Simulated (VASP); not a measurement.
# The crystal structure of PtSe₂

Sudovikovite (PtSe₂) in the trigonal space group P3̄m1, with a = 3.735 Å and c = 5.246 Å. This is the relaxed structure, by r²SCAN with rVV10 dispersion in VASP.

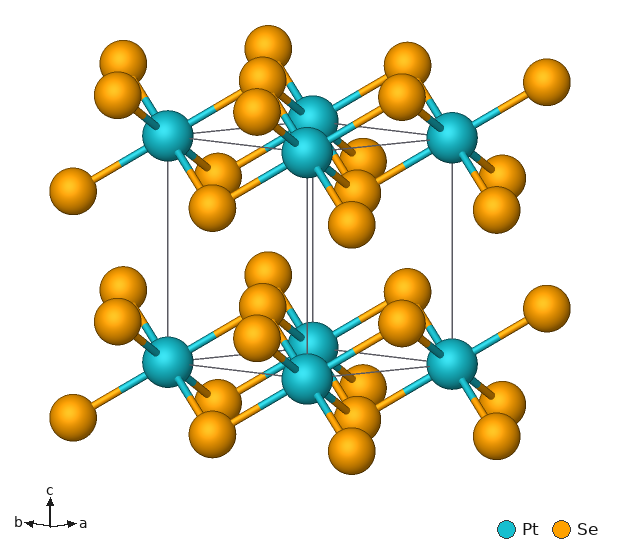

The frame is the conventional cell. Atoms beyond the cell are drawn where they complete the neighbours of those inside.

## Read from the plot

1. By how many Se atoms is Pt surrounded, and in which shape?
2. And seen from Se: to which atoms is it bound?
3. Which formula do these two numbers give?

## Answers

1. Six Se, at the corners of a distorted octahedron, 2.52 Å away.
2. To three Pt.
3. Each Pt has 6 bonds to Se and each Se has 3 to Pt, so there are 6/3 = 2 Se for each Pt: PtSe₂.

The relaxed cell's volume is 4.3 % larger than the measured one.

Cost of the run (VASP, cell relaxation, r2SCAN+rVV10, PtSe2, 3 atoms, k-mesh 7×7×5, cutoff 520 eV): 11 min of wall time on 4 MPI ranks of AMD EPYC 7R43 (Zen 3), shared host.
